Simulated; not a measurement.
GaSb: single-point calculation

- system: GaSb (P1, 2 atoms in the cell)
- method: DFT PBEsol, scalar-relativistic, plane waves, PAW, no spin polarisation

The structure derives from an entry of the Crystallography Open Database. It belongs to a series of runs on one base structure; here: cell sheared at random, sigma 0.06, atoms nudged by 0.01 A. Figures and captions count atoms from 1; the log counts them from 0 in places.

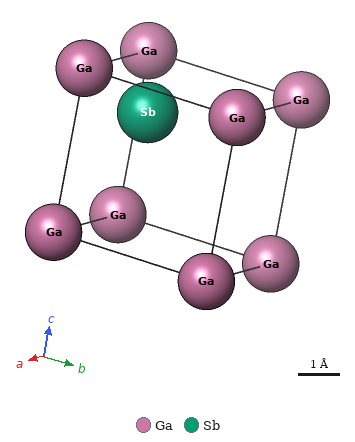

Figure 1. The input geometry (spheres-only view of the cell of the calculation, set on other vectors, seen slightly off an axis). An atom can appear more than once, as a periodic image.

Results in brief

- outcome: converged
- space group (tolerance 0.01 Å): P1 (1)
- electrons treated: 28
- free energy: −10151.0445 eV
- Fermi energy: 7.822 eV
- gap on the k-point mesh: none (metallic)
- pressure: 3.08 GPa
- largest force (length of the vector): 1.980 eV/Å
- hardware: 1 thread of AMD EPYC (Zen 3), 64 GiB of memory available, shared host
- wall time: 47 s
- peak memory: 0.8 GiB

Input file
```yaml
crystal:
  lattice:
    - [-0.0256933236, 2.9638374768, 3.5117733932]
    - [3.2376555919, 0.1026330259, 3.3834470438]
    - [3.0187812888, 2.6166368243, 0.321507329]
  atoms:
    - { symbol: Ga, position: [-0.0015720182, 0.0005968049, -0.0012165858] }
    - { symbol: Sb, position: [0.7515720182, 0.7494031951, 0.7512165858] }
basis:
  ecutwfc: 420
kpoints:
  mp_grid: { grid: [10, 10, 10] }
hamiltonian:
  xc: pbesol
scf:
  occupations: { method: gaussian, width: 0.15 }
output:
  forces: true
  stress: true
  eigenvalues: true
  write_density: true
  write_potential: true
  elf: true
  volumetric_format: npy
```

Command:
```bash
dft run input.yaml --threads 1 --pin off --max-ram 2560MiB --backend cpu --events-out ev --progress --plain --runs-dir out
```

What the program printed
```
Engine: dft, x86_64-unknown-linux-gnu
Pseudopotentials: kind: paw
Pseudopotential: Ga, paw, valence charge 13, recommended cutoff 420 eV (normal), Ga.paw
Pseudopotential: Sb, paw, valence charge 15, recommended cutoff 420 eV (normal), Sb.paw
Functional definition: PBEsol
  exchange = pbesol_x
  correlation = pbesol_c
Crystal: 2 atoms, lattice volume = 56.077 Å³
Basis set: ecut = 420 eV, 1097 PW (Γ), exchange–correlation on 64×64×54 points (8 copies of the dense FFT grid, shifted against one another)
Bands: 18, of which v1, the nominal top of the filled ones, is band 14 counted from 1 (13 counted from 0)
Symmetry: 1 space group operations
Space group: P1 (ITA 1), of the structure as read, at distance tolerance 3.8e-5 Å
k-points: 504 of 1000 (time reversal used)
Non-local potential: Ga, projectors of the file, l = 0: 2, l = 1: 2, l = 2: 3, l = 3: 1
Non-local potential: Sb, projectors of the file, l = 0: 2, l = 1: 2, l = 2: 2, l = 3: 2
PAW form: soft (Blöchl's): semilocal exchange-correlation on the pseudo side does not see the compensation charge
PAW frozen core: Ga, regenerated for the run's functional, and the local potential with it (the file was generated under x = pbe(κ = 0.804, μ = 0.2195149727645171), c = pbe(β = 0.06672455060314922))
PAW frozen core: Sb, regenerated for the run's functional, and the local potential with it (the file was generated under x = pbe(κ = 0.804, μ = 0.2195149727645171), c = pbe(β = 0.06672455060314922))
PAW one-centre angular grid: Ga, 590 points (default); XC on 64 Gauss nodes
PAW one-centre angular grid: Sb, 590 points (default); XC on 64 Gauss nodes
Initial density: superposition of atomic densities (neutral atoms: chi_scale 0, normalization atom), corrected by the library's trained network
Initial wavefunctions: pseudopotential atomic-orbital guess
Functional: x = pbesol(κ = 0.804, μ = 0.12345679012345678), c = pbesol(β = 0.046)
SCF iter   1: F=—  HF=-10151.046835 eV  |F-HF|=—  |Δ(HF+E_count)|=         —  Δρ=2.07e-3  dr2=1.86e-3  ethr=1.77e-3  ⟨swp⟩=5.3  Hψ=44569  notcnv=0
preconditioner: auto → Kerker (q_TF=auto, 2.430 Å⁻¹)  [metal: Δε(μ)=0.031 eV  Ē_g=14.536 eV  σ=0.150 eV  W_gap=0.12  n_scr=14 (ndim 8)  ℏωp=21.0 eV  f_vac=0.063  D(μ)=0.36/eV (n_scr^D=0)]
SCF iter   2: F=—  HF=-10151.044727 eV  |F-HF|=—  |Δ(HF+E_count)|=   2.11e-3  Δρ=1.48e-3  dr2=1.04e-3  ethr=6.63e-6  ⟨swp⟩=2.6  Hψ=20797  notcnv=0
SCF iter   3: F=—  HF=-10151.044570 eV  |F-HF|=—  |Δ(HF+E_count)|=   1.57e-4  Δρ=4.93e-4  dr2=1.10e-4  ethr=3.72e-6  ⟨swp⟩=2.0  Hψ=16139  notcnv=0
SCF iter   4: F=—  HF=-10151.044527 eV  |F-HF|=—  |Δ(HF+E_count)|=   4.32e-5  Δρ=2.28e-4  dr2=3.85e-5  ethr=3.93e-7  ⟨swp⟩=2.0  Hψ=16123  notcnv=0
SCF iter   5: F=—  HF=-10151.044541 eV  |F-HF|=—  |Δ(HF+E_count)|=   1.38e-5  Δρ=1.45e-4  dr2=1.18e-5  ethr=1.37e-7  ⟨swp⟩=2.0  Hψ=16041  notcnv=0
SCF iter   6: F=—  HF=-10151.044537 eV  |F-HF|=—  |Δ(HF+E_count)|=   3.52e-6  Δρ=8.88e-5  dr2=3.15e-6  ethr=4.20e-8  ⟨swp⟩=2.0  Hψ=16140  notcnv=0
SCF iter   7: F=—  HF=-10151.044537 eV  |F-HF|=—  |Δ(HF+E_count)|=   3.49e-8  Δρ=1.75e-5  dr2=3.00e-7  ethr=1.12e-8  ⟨swp⟩=2.0  Hψ=16119  notcnv=0
SCF iter   8: F=-10151.044537 eV  HF=-10151.044537 eV  |F-HF|=2.38e-8  |Δ(HF+E_count)|=   1.68e-7  Δρ=9.91e-6  dr2=4.97e-8  ethr=3.57e-10  ⟨swp⟩=10.0  Hψ=62677  notcnv=0
SCF 1 converged in 8 iterations: F = -10151.044537 eV  dr2 = 4.97e-8
  greatest PAW one-centre occupation: 0.996 electrons in one spin orbital (limit 2), on the Sb atom at site 1 (counted from 0), in its partial waves of l = 2
```

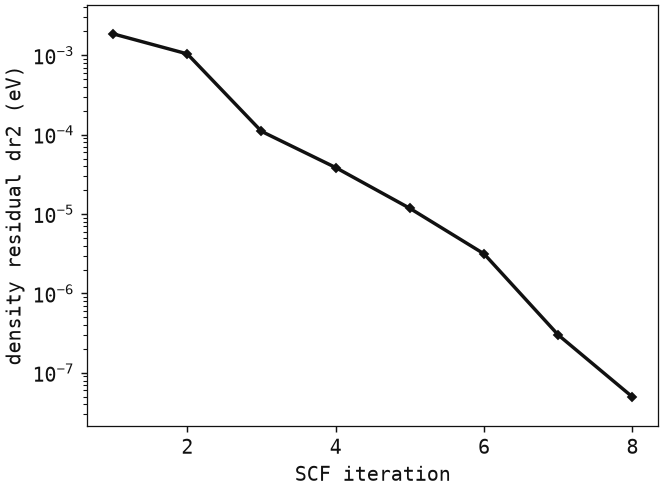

Figure 2. Convergence of the self-consistent field: density residual dr2 against the SCF iteration. The residual falls at every step.

```
SCF converged after 8 iterations
Free energy (F): -10151.044537 eV
Harris-Foulkes:  -10151.044537 eV  (|F-HF|=2.38e-8)
Internal energy: -10151.040481 eV  (E = F + TS)
E sigma→0 (E₀):  -10151.042509 eV
Entropy (-TS):   -0.004056 eV (-2.028 meV/atom)
Fermi energy:    7.821734 eV
--- Per-component energies (eV) ---
  E_band       = -258.734139
  E_kinetic    = 324.421221
  E_local      = -3896.686087  (includes V_loc(G=0)·N_el)
  E_nonlocal   = 789.819438
  E_hartree    = 1791.807847
  E_xc         = -206.288486
  E_vxc        = -155.062176  (∫ρ·V_xc dr)
  E_paw        = -6448.798897  (= ΣΔE_a)
  E_vpaw       = -904.856245  (= ΣTr[D̂ρ^β])
  E_aug_tail   = -0.000121  (compensation charges beyond the density's cutoff)
  E_ewald      = -2506.510230
  E_core_change = 1.194835  (= ΣΔE_core)
  E_smearing   = -0.004056  (= −TS)
  E_closure    = 0.000000  (closes the sum)
  Σ components = -10151.044537   (vs F -10151.044537, Δ=0.00e0)
--- Forces (eV/Å), atoms counted from 1 ---
  atom   1  Ga    -1.36957059    -0.86959965     1.13589583
  atom   2  Sb     1.36956900     0.86959679    -1.13589757
  max |Σ_I F_I| component: 2.86e-6 eV/Å
--- Stress (GPa, compression-positive) ---
        2.908012       6.343898      -4.873811
        6.343898       5.485687      -9.154953
       -4.873810      -9.154953       0.843219
  P = ⅓ Tr σ = 3.0790 GPa (30.790 kbar)
--- Band table (eV; the first three rows and the last of 504) ---
  k-point 0: bands = ["-20.9363", "-20.9060", "-20.9020", "-20.8916", "-20.8834", "-7.3030", "-7.2616", "-7.2525", "-7.2196", "-7.2065", "-3.8547", "7.0488", "7.4913", "7.8353", "8.2753", "9.7989", "10.6681", "12.6018"]
  k-point 1: bands = ["-20.9365", "-20.9053", "-20.9006", "-20.8916", "-20.8837", "-7.3074", "-7.2585", "-7.2505", "-7.2208", "-7.2071", "-3.7161", "6.1732", "7.2069", "7.6819", "8.4986", "10.1139", "11.0516", "12.0747"]
  k-point 2: bands = ["-20.9370", "-20.9035", "-20.8972", "-20.8913", "-20.8845", "-7.3195", "-7.2511", "-7.2449", "-7.2238", "-7.2081", "-3.3066", "4.7583", "6.5317", "7.2548", "8.3404", "10.5014", "11.4085", "12.8652"]
  k-point 503: bands = ["-20.9369", "-20.9049", "-20.8946", "-20.8896", "-20.8846", "-7.3250", "-7.2527", "-7.2467", "-7.2186", "-7.2060", "-2.4181", "1.4744", "6.4249", "7.6107", "8.3629", "11.4503", "12.4734", "14.7902"]
```

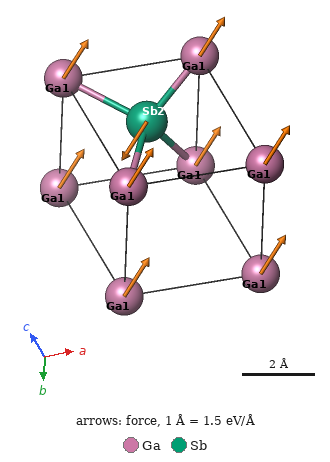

Figure 3. Forces on the atoms as orange arrows (ball-and-stick view of the cell of the calculation, set on other vectors, seen at an oblique angle; atoms are numbered from 1 in the order of the input). The largest act on Ga1 (1.98 eV/Å); Sb2 (1.98 eV/Å). The geometry is not a stationary point of this energy.

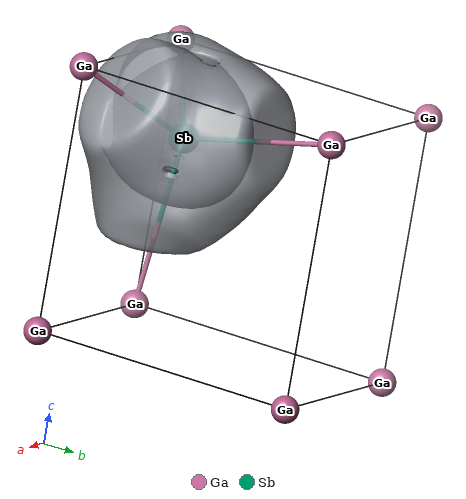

Figure 4. Isosurface of the electron localisation function at 0.45 (grey), seen slightly off an axis. Only the valence region is drawn (cores and ρ < 0.01 e/Å³ removed). Sticks mark near contacts. The outline is the cell set on symmetry axes. Along the contacts the grid gives the following. Ga–Sb (2.41 Å): the ELF peaks at about 0.65 between the atoms. Ga–Sb (2.66 Å): the ELF peaks at about 0.70 between the atoms. In a PAW calculation such maps are meaningful between the atoms, not at the nuclei.

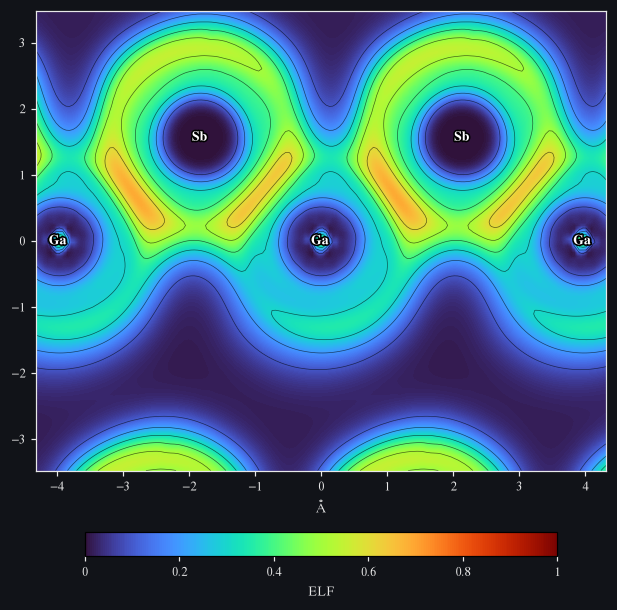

Figure 5. ELF on the (011) plane of the conventional cell. Ga–Sb (2.41 Å): the ELF peaks at about 0.65 between the atoms. Ga–Sb (2.66 Å): the ELF peaks at about 0.70 between the atoms. The strong features right at Ga lie inside the PAW spheres (semicore, d or f shells) and say nothing about bonding.
